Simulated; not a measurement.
Run report: CsEu, single-point calculation

The run: single-point calculation of CsEu (P-6m2, 2 atoms in the cell). Method and program: DFT, PBE, PAW with the program's default frozen-core files, scalar-relativistic, spin-polarised.

The structure derives from a Materials Project entry. It belongs to a series of runs on one base structure; here: collinear moments without spin-orbit coupling, PAW files. Figures and captions count atoms from 1; the log counts them from 0 in places.

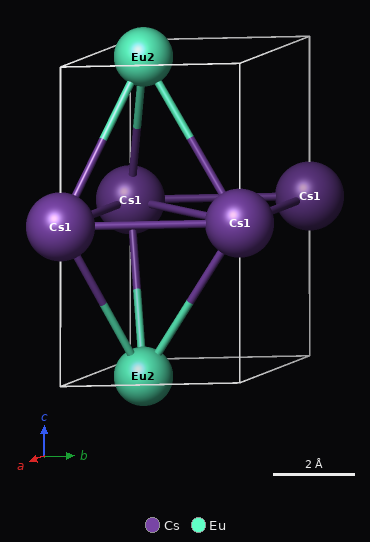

The structure (ball-and-stick view of the cell of the calculation, seen slightly off an axis; atoms are numbered from 1 in the order of the input). Near neighbours in the crystal (not all of them lie inside the picture): Cs has 6 Cs at 4.46 Å and 6 Eu at 4.76 Å; Eu has 6 Cs at 4.76 Å and 6 Eu at 4.46 Å.

Input:
```yaml
crystal:
  lattice:
    - [4.4644198847, 0.0, 0.0]
    - [-2.2322099423, 3.8663010333, 0.0]
    - [0.0, 0.0, 8.008631]
  atoms:
    - { symbol: Cs, position: [0.0, 0.0, 0.5] }
    - { symbol: Eu, position: [0.6666666667, 0.3333333333, 0.0], spin: 7.0 }
magnetization:
  spin_polarized: true
kpoints:
  mp_grid: { grid: [8, 8, 4] }
scf:
  occupations: { method: fermi_dirac, width: 0.025 }
hamiltonian:
  xc: pbe
  pseudopotentials: { kind: paw }
output:
  forces: true
  stress: true
  eigenvalues: true
  write_density: true
  write_potential: true
  elf: true
  volumetric_format: npy
```

Command:
```bash
dft run input.yaml --threads 3 --pin off --max-ram 6144MiB --backend cpu --events-out ev --progress --plain --runs-dir out
```

Log:
```
Engine: dft, x86_64-unknown-linux-gnu
Pseudopotentials: kind: paw
Pseudopotential: Cs, paw, valence charge 9, recommended cutoff 420 eV (normal), Cs.paw
Pseudopotential: Eu, paw, valence charge 17, recommended cutoff 420 eV (normal), Eu.paw
Functional definition: PBE
  parameter kappa = 0.804
  parameter beta = 0.06672455060314922
  exchange = pbe_x(kappa = kappa, mu = beta*pi^2/3)
  correlation = pbe_c(beta = beta)
Crystal: 2 atoms, lattice volume = 138.235 Å³
Basis set: ecut = 420 eV, 2697 PW (Γ), exchange–correlation on 60×60×108 points (8 copies of the dense FFT grid, shifted against one another)
Bands: 21, of which v1, the nominal top of the filled ones, is band 13 counted from 1 (12 counted from 0)
Symmetry: 12 space group operations
Space group: P-6m2 (ITA 187), of the structure as read, at distance tolerance 5.2e-5 Å
Magnetic group: BNS 187.209 (UNI 1439), of the structure as read, at distance tolerance 5.2e-5 Å
k-points: 30 of 256 (time reversal used)
Non-local potential: Cs, projectors of the file, l = 0: 3, l = 1: 2, l = 2: 2, l = 3: 2
Non-local potential: Eu, projectors of the file, l = 0: 3, l = 1: 2, l = 2: 2, l = 3: 3
PAW form: soft (Blöchl's): semilocal exchange-correlation on the pseudo side does not see the compensation charge
PAW one-centre angular grid: Cs, 194 points (default); XC on 64 Gauss nodes
PAW one-centre angular grid: Eu, 590 points (default); XC on 64 Gauss nodes
Initial density: superposition of atomic densities (chi_scale 0.1, normalization cell)
Starting moments: Σ|m| = 7 μB on 1 of 2 sites
Initial wavefunctions: pseudopotential atomic-orbital guess
Functional: x = pbe(κ = 0.804, μ = 0.2195149727645171), c = pbe(β = 0.06672455060314922)
SCF iter   1: F=—  HF=-14435.004346 eV  |F-HF|=—  |Δ(HF+E_count)|=         —  Δρ=3.32e-2 (↑3.32e-2 ↓1.11e-2)  dr2=1.23e0  dr2_m=5.81e-1  M=7.718 μB ∫|m|=7.718 μB  β_m=0.30  ethr=3.10e-3  ⟨swp⟩=6.7  Hψ=6638  notcnv=0
Mixer restart at iter 1: flushing history
preconditioner: auto → Kerker (q_TF=auto, 2.065 Å⁻¹)  [metal: Δε(μ)=0.014 eV  Ē_g=6.477 eV  σ=0.025 eV  W_gap=0.14  n_scr=22 (ndim 8)  ℏωp=12.6 eV  f_vac=0.000  D(μ)=10.43/eV (n_scr^D=134)]
spin=Collinear: Kerker preconditioning applied to the charge; magnetization (m = ρ↑ − ρ↓) channel mixes plain (no charge-response kernel on spin).
SCF iter   2: F=—  HF=-14435.497627 eV  |F-HF|=—  |Δ(HF+E_count)|=   4.93e-1  Δρ=1.99e-2 (↑1.99e-2 ↓7.93e-3)  dr2=5.22e-1  dr2_m=2.30e-1  M=7.705 μB ∫|m|=7.705 μB  β_m=0.46  ethr=3.10e-3  ⟨swp⟩=3.0  Hψ=2714  notcnv=0  defer=48
SCF iter   3: F=—  HF=-14436.116147 eV  |F-HF|=—  |Δ(HF+E_count)|=   6.19e-1  Δρ=1.22e-2 (↑1.22e-2 ↓2.79e-3)  dr2=2.84e-1  dr2_m=6.37e-2  M=7.775 μB ∫|m|=7.775 μB  β_m=0.57  ethr=2.01e-3  ⟨swp⟩=3.6  Hψ=2737  notcnv=0  defer=48
SCF iter   4: F=—  HF=-14436.596300 eV  |F-HF|=—  |Δ(HF+E_count)|=   4.80e-1  Δρ=3.33e-3 (↑3.33e-3 ↓2.06e-3)  dr2=5.63e-2  dr2_m=2.83e-3  M=7.787 μB ∫|m|=7.787 μB  β_m=0.82  ethr=1.09e-3  ⟨swp⟩=4.2  Hψ=3891  notcnv=0  defer=86
SCF iter   5: F=—  HF=-14436.652136 eV  |F-HF|=—  |Δ(HF+E_count)|=   5.58e-2  Δρ=1.27e-3 (↑1.27e-3 ↓6.36e-4)  dr2=5.31e-3  dr2_m=5.72e-4  M=7.654 μB ∫|m|=7.658 μB  β_m=0.81  ethr=2.17e-4  ⟨swp⟩=4.5  Hψ=3471  notcnv=0  defer=95
SCF iter   6: F=—  HF=-14436.652439 eV  |F-HF|=—  |Δ(HF+E_count)|=   3.03e-4  Δρ=7.38e-4 (↑7.38e-4 ↓3.21e-4)  dr2=1.96e-3  dr2_m=2.13e-4  M=7.623 μB ∫|m|=7.627 μB  β_m=0.90  ethr=2.04e-5  ⟨swp⟩=2.2  Hψ=1778  notcnv=0  defer=106
SCF iter   7: F=—  HF=-14436.653607 eV  |F-HF|=—  |Δ(HF+E_count)|=   1.17e-3  Δρ=1.84e-4 (↑1.84e-4 ↓9.96e-5)  dr2=3.44e-4  dr2_m=9.84e-6  M=7.587 μB ∫|m|=7.591 μB  β_m=0.95  ethr=7.55e-6  ⟨swp⟩=2.8  Hψ=2249  notcnv=0  defer=109
SCF iter   8: F=—  HF=-14436.653718 eV  |F-HF|=—  |Δ(HF+E_count)|=   1.11e-4  Δρ=6.44e-5 (↑6.44e-5 ↓3.93e-5)  dr2=1.72e-5  dr2_m=9.25e-7  M=7.580 μB ∫|m|=7.584 μB  β_m=0.98  ethr=1.32e-6  ⟨swp⟩=2.2  Hψ=2117  notcnv=0  defer=108
SCF iter   9: F=—  HF=-14436.656833 eV  |F-HF|=—  |Δ(HF+E_count)|=   3.12e-3  Δρ=3.92e-5 (↑3.92e-5 ↓2.77e-5)  dr2=2.83e-5  dr2_m=2.59e-7  M=7.580 μB ∫|m|=7.584 μB  β_m=0.98  ethr=6.61e-8  ⟨swp⟩=2.3  Hψ=2237  notcnv=0  defer=108
SCF iter  10: F=—  HF=-14436.656833 eV  |F-HF|=—  |Δ(HF+E_count)|=   3.13e-7  Δρ=2.72e-5 (↑2.72e-5 ↓1.79e-5)  dr2=8.27e-6  dr2_m=1.36e-7  M=7.580 μB ∫|m|=7.584 μB  β_m=0.99  ethr=6.61e-8  ⟨swp⟩=1.9  Hψ=1476  notcnv=0  defer=108
SCF iter  11: F=—  HF=-14436.656835 eV  |F-HF|=—  |Δ(HF+E_count)|=   1.53e-6  Δρ=5.48e-6 (↑5.48e-6 ↓4.79e-6)  dr2=6.82e-7  dr2_m=3.86e-9  M=7.580 μB ∫|m|=7.584 μB  β_m=0.99  ethr=3.18e-8  ⟨swp⟩=2.5  Hψ=1875  notcnv=0  defer=108
SCF iter  12: F=—  HF=-14436.656835 eV  |F-HF|=—  |Δ(HF+E_count)|=   1.16e-7  Δρ=5.02e-6 (↑5.02e-6 ↓1.66e-6)  dr2=6.13e-8  dr2_m=6.41e-9  M=7.580 μB ∫|m|=7.584 μB  β_m=0.84  ethr=2.62e-9  ⟨swp⟩=2.4  Hψ=1804  notcnv=0  defer=108
SCF iter  13: F=-14436.656835 eV  HF=-14436.656835 eV  |F-HF|=1.30e-8  |Δ(HF+E_count)|=   1.64e-8  Δρ=4.12e-6 (↑4.12e-6 ↓1.14e-6)  dr2=2.64e-8  dr2_m=6.03e-9  M=7.579 μB ∫|m|=7.584 μB  ethr=2.36e-10  ⟨swp⟩=11.8  Hψ=10303  notcnv=0
SCF 1 converged in 13 iterations: F = -14436.656835 eV  dr2 = 2.64e-8
  greatest PAW one-centre occupation: 1.001 electrons in one spin orbital (limit 2), on the Eu atom at site 1 (counted from 0), in its partial waves of l = 0
```

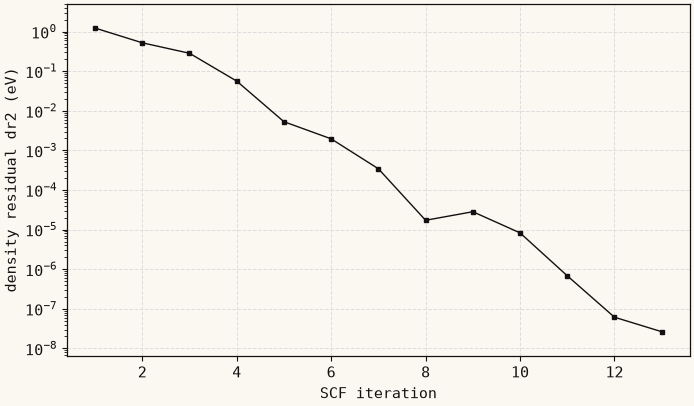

Convergence of the self-consistent field: density residual dr2 against the SCF iteration. The residual falls almost steadily, with no more than small rises.

```
SCF converged after 13 iterations
Magnetization: 7.5794 μB (16.7897 up, 9.2103 down)
Absolute magnetization: 7.5838 μB (∫|ρ↑−ρ↓|, with the PAW one-centre terms)
Spin contamination: 0.0145 ħ² per cell (⟨S²⟩ above its minimum at these occupations)
Per-site moments (μB) at R_I (Å): [(0.05419506960620215, 1.8415732024362268), (7.1979110172536815, 1.8415732024362268)]
Free energy (F): -14436.656835 eV
Harris-Foulkes:  -14436.656835 eV  (|F-HF|=1.30e-8)
Internal energy: -14436.650901 eV  (E = F + TS)
E sigma→0 (E₀):  -14436.653868 eV
Entropy (-TS):   -0.005934 eV (-2.967 meV/atom)
Fermi energy:    4.884023 eV
--- Per-component energies (eV) ---
  E_band       = -188.088963
  E_kinetic    = 485.505914
  E_local      = -3126.198566  (includes V_loc(G=0)·N_el)
  E_nonlocal   = 514.204224
  E_hartree    = 1255.941056
  E_xc         = -346.497478
  E_vxc        = -322.685601  (∫ρ·V_xc dr)
  E_paw        = -11460.195500  (= ΣΔE_a)
  E_vpaw       = -250.805520  (= ΣTr[D̂ρ^β])
  E_aug_tail   = -0.000001  (compensation charges beyond the density's cutoff)
  E_ewald      = -1759.410550
  E_smearing   = -0.005934  (= −TS)
  E_closure    = 0.000000  (closes the sum)
  Σ components = -14436.656835   (vs F -14436.656835, Δ=0.00e0)
--- Forces (eV/Å), atoms counted from 1 ---
  atom   1  Cs     0.00000000    -0.00000000     0.00000000
  atom   2  Eu    -0.00000000     0.00000000    -0.00000000
  max |Σ_I F_I| component: 7.81e-18 eV/Å
--- Stress (GPa, compression-positive) ---
       -0.151652       0.000000      -0.000000
        0.000000      -0.151652       0.000000
       -0.000000       0.000000      -0.129357
  P = ⅓ Tr σ = -0.1442 GPa (-1.442 kbar)
--- Band table (eV; the first three rows and the last of 60) ---
  k-point 0 ↑: bands = ["-37.1907", "-18.6478", "-16.0309", "-15.9324", "-15.9324", "-5.4573", "-5.2108", "-5.2108", "1.7564", "4.2093", "4.2581", "4.2591", "4.2866", "4.2866", "4.3037", "4.3037", "4.3381", "5.2086", "6.4418", "6.4418", "6.4713"]
  k-point 1 ↑: bands = ["-37.1907", "-18.6479", "-16.0307", "-15.9324", "-15.9324", "-5.4619", "-5.2108", "-5.2108", "1.9226", "3.8135", "4.2512", "4.2621", "4.2870", "4.2870", "4.3037", "4.3037", "4.3381", "5.4229", "6.3395", "6.4299", "6.4299"]
  k-point 2 ↑: bands = ["-37.1907", "-18.6480", "-16.0305", "-15.9324", "-15.9324", "-5.4665", "-5.2108", "-5.2108", "2.1532", "3.4101", "4.2520", "4.2609", "4.2873", "4.2873", "4.3038", "4.3038", "4.3380", "5.6470", "6.1427", "6.4192", "6.4192"]
  k-point 29 ↓: bands = ["-33.9994", "-18.5701", "-13.6111", "-13.6082", "-13.5782", "-5.7304", "-5.5570", "-5.3007", "5.0063", "5.6317", "5.6515", "5.8456", "6.3244", "6.4600", "7.6813", "7.8569", "8.5226", "8.9068", "9.0226", "9.0545", "9.0603"]
```

File rho_z.tsv:
```
# z_ang	rho[e/angstrom^3]	rho_spin[e/angstrom^3]
# format = dft-planar-average/11
# lattice	4.464419885	-0.000000000	0.000000000
# lattice	-2.232209942	3.866301033	0.000000000
# lattice	0.000000000	0.000000000	8.008631000
# sites	2
# site	55	-0.000000000	0.000000000	4.004315500
# site	63	2.232209942	1.288767011	0.000000000
0.000000	8.672060e-1	5.410542e-1
0.148308	8.073974e-1	4.745661e-1
0.296616	6.576949e-1	3.224639e-1
0.444924	4.799133e-1	1.751330e-1
0.593232	3.224527e-1	8.306004e-2
0.741540	2.047169e-1	4.050520e-2
0.889848	1.268835e-1	2.304794e-2
1.038156	8.071655e-2	1.516945e-2
1.186464	5.554087e-2	1.121368e-2
1.334772	4.224278e-2	9.149365e-3
1.483080	3.500552e-2	7.921047e-3
1.631388	3.079115e-2	7.020787e-3
1.779696	2.819183e-2	6.271726e-3
1.928004	2.662524e-2	5.599100e-3
2.076312	2.599240e-2	4.961462e-3
2.224620	2.657818e-2	4.350169e-3
2.372928	2.908345e-2	3.774673e-3
2.521236	3.473948e-2	3.236310e-3
2.669544	4.552025e-2	2.724914e-3
2.817852	6.421647e-2	2.233428e-3
2.966160	9.362847e-2	1.773623e-3
3.114468	1.338886e-1	1.376313e-3
3.262776	1.793861e-1	1.071583e-3
3.411084	2.197008e-1	8.667698e-4
3.559392	2.460817e-1	7.447415e-4
3.707700	2.575943e-1	6.759228e-4
3.856008	2.600840e-1	6.380780e-4
4.004315	2.600549e-1	6.250822e-4
4.152623	2.600840e-1	6.380780e-4
4.300931	2.575943e-1	6.759228e-4
4.449239	2.460817e-1	7.447415e-4
4.597547	2.197008e-1	8.667698e-4
4.745855	1.793861e-1	1.071583e-3
4.894163	1.338886e-1	1.376313e-3
5.042471	9.362847e-2	1.773623e-3
5.190779	6.421647e-2	2.233428e-3
5.339087	4.552025e-2	2.724914e-3
5.487395	3.473948e-2	3.236310e-3
5.635703	2.908345e-2	3.774673e-3
5.784011	2.657818e-2	4.350169e-3
5.932319	2.599240e-2	4.961462e-3
6.080627	2.662524e-2	5.599100e-3
6.228935	2.819183e-2	6.271726e-3
6.377243	3.079115e-2	7.020787e-3
6.525551	3.500552e-2	7.921047e-3
6.673859	4.224278e-2	9.149365e-3
6.822167	5.554087e-2	1.121368e-2
6.970475	8.071655e-2	1.516945e-2
7.118783	1.268835e-1	2.304794e-2
7.267091	2.047169e-1	4.050520e-2
7.415399	3.224527e-1	8.306004e-2
7.563707	4.799133e-1	1.751330e-1
7.712015	6.576949e-1	3.224639e-1
7.860323	8.073974e-1	4.745661e-1
```

File v_z.tsv:
```
# z_ang	v_es[eV]	v_tot_up[eV]	v_tot_dn[eV]
# format = dft-planar-average/11
# xc	pbe
# density_cutoff_ev	1680
# datasets	Cs=:simpson_from_first_knot:soft	Eu=:simpson_from_first_knot:soft
# lattice	4.464419885	-0.000000000	0.000000000
# lattice	-2.232209942	3.866301033	0.000000000
# lattice	0.000000000	0.000000000	8.008631000
# sites	2
# site	55	-0.000000000	0.000000000	4.004315500
# site	63	2.232209942	1.288767011	0.000000000
0.000000	-3.687826e0	-1.333966e1	-1.295294e1
0.148308	-3.392060e0	-1.298150e1	-1.258320e1
0.296616	-2.551739e0	-1.193616e1	-1.150568e1
0.444924	-1.283839e0	-1.030520e1	-9.828675e0
0.593232	2.516684e-1	-8.260298e0	-7.734029e0
0.741540	1.857914e0	-6.045294e0	-5.484287e0
0.889848	3.327296e0	-3.947199e0	-3.381177e0
1.038156	4.477817e0	-2.227250e0	-1.677809e0
1.186464	5.309164e0	-9.473937e-1	-4.102224e-1
1.334772	5.917160e0	-1.827259e-2	5.181877e-1
1.483080	6.353853e0	6.374703e-1	1.192547e0
1.631388	6.651234e0	1.052547e0	1.653324e0
1.779696	6.824679e0	1.277834e0	1.909307e0
1.928004	6.886378e0	1.407959e0	1.986729e0
2.076312	6.841033e0	1.516711e0	1.949581e0
2.224620	6.692613e0	1.499441e0	1.799713e0
2.372928	6.436975e0	1.239186e0	1.465240e0
2.521236	6.065330e0	7.424269e-1	9.184259e-1
2.669544	5.553085e0	-1.169212e-2	1.177683e-1
2.817852	4.845102e0	-1.077856e0	-9.978230e-1
2.966160	3.799943e0	-2.586540e0	-2.547890e0
3.114468	2.448026e0	-4.461594e0	-4.452116e0
3.262776	1.082552e0	-6.380872e0	-6.390091e0
3.411084	-5.146818e-2	-8.081822e0	-8.105370e0
3.559392	-8.797895e-1	-9.438395e0	-9.471538e0
3.707700	-1.434763e0	-1.041213e1	-1.045133e1
3.856008	-1.756226e0	-1.099617e1	-1.103762e1
4.004315	-1.862887e0	-1.119077e1	-1.123324e1
4.152623	-1.756226e0	-1.099617e1	-1.103762e1
4.300931	-1.434763e0	-1.041213e1	-1.045133e1
4.449239	-8.797895e-1	-9.438395e0	-9.471538e0
4.597547	-5.146818e-2	-8.081822e0	-8.105370e0
4.745855	1.082552e0	-6.380872e0	-6.390091e0
4.894163	2.448026e0	-4.461594e0	-4.452116e0
5.042471	3.799943e0	-2.586540e0	-2.547890e0
5.190779	4.845102e0	-1.077856e0	-9.978230e-1
5.339087	5.553085e0	-1.169212e-2	1.177683e-1
5.487395	6.065330e0	7.424269e-1	9.184259e-1
5.635703	6.436975e0	1.239186e0	1.465240e0
5.784011	6.692613e0	1.499441e0	1.799713e0
5.932319	6.841033e0	1.516711e0	1.949581e0
6.080627	6.886378e0	1.407959e0	1.986729e0
6.228935	6.824679e0	1.277834e0	1.909307e0
6.377243	6.651234e0	1.052547e0	1.653324e0
6.525551	6.353853e0	6.374703e-1	1.192547e0
6.673859	5.917160e0	-1.827259e-2	5.181877e-1
6.822167	5.309164e0	-9.473937e-1	-4.102224e-1
6.970475	4.477817e0	-2.227250e0	-1.677809e0
7.118783	3.327296e0	-3.947199e0	-3.381177e0
7.267091	1.857914e0	-6.045294e0	-5.484287e0
7.415399	2.516684e-1	-8.260298e0	-7.734029e0
7.563707	-1.283839e0	-1.030520e1	-9.828675e0
7.712015	-2.551739e0	-1.193616e1	-1.150568e1
7.860323	-3.392060e0	-1.298150e1	-1.258320e1
```

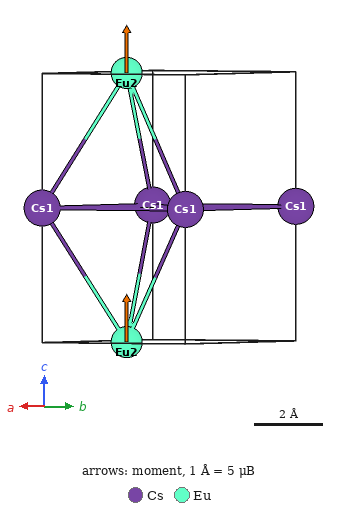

Magnetic moments of the sites as orange arrows (ball-and-stick view of the cell of the calculation, seen at an oblique angle; atoms are numbered from 1 in the order of the input); small moments hardly show. The run is collinear, so the axis drawn is arbitrary. Site moments: Eu2 (7.20 μB); Cs1 (0.05 μB). They are counted near the atoms and needn't add up to the moment of the cell.

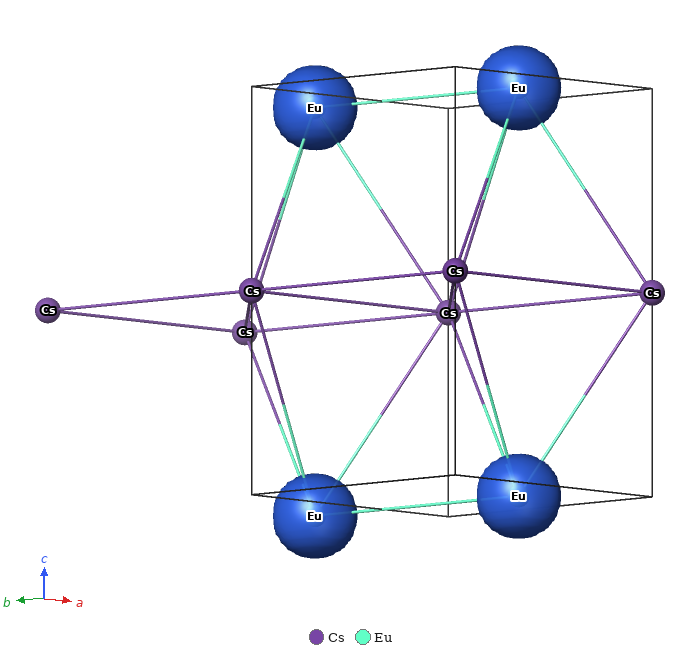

Isosurface of the spin density (up minus down) at +0.4 e/Å³ (blue), seen at an oblique angle. Sticks mark near contacts. The outline is the cell set on symmetry axes. The cell of the calculation (2 atoms) carries 7.6 μB net. The fields are those of the smooth PAW valence density.

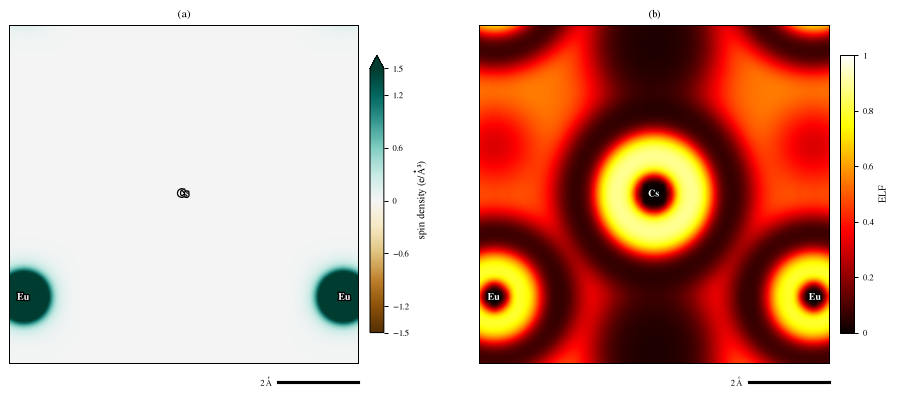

(a) spin density (up minus down); (b) ELF on the (110) plane of the conventional cell. Atoms in the plane: Cs and Eu. Cs–Eu (4.76 Å): the ELF is about 0.20 at the midpoint (no shared electron pair). The ELF has a maximum of about 0.55 in the space between the atoms. The strong features right at Cs and Eu lie inside the PAW spheres (semicore, d or f shells) and say nothing about bonding. The cell of the calculation (2 atoms) carries 7.6 μB net.

Key numbers:

```tsv
quantity	value
outcome	converged
space group (tolerance 0.01 Å)	P-6m2 (187)
electrons treated	26
free energy	−14436.6568 eV
Fermi energy	4.884 eV
net moment of the cell	7.58 μB
integrated absolute moment	7.58 μB
pressure	−0.14 GPa
largest force (length of the vector)	under 0.001 eV/Å
hardware	3 threads of Intel Xeon (Granite Rapids), 64 GiB of memory available, shared host
wall time	7.1 s (CPU time 16 s)
peak memory	0.52 GiB
```
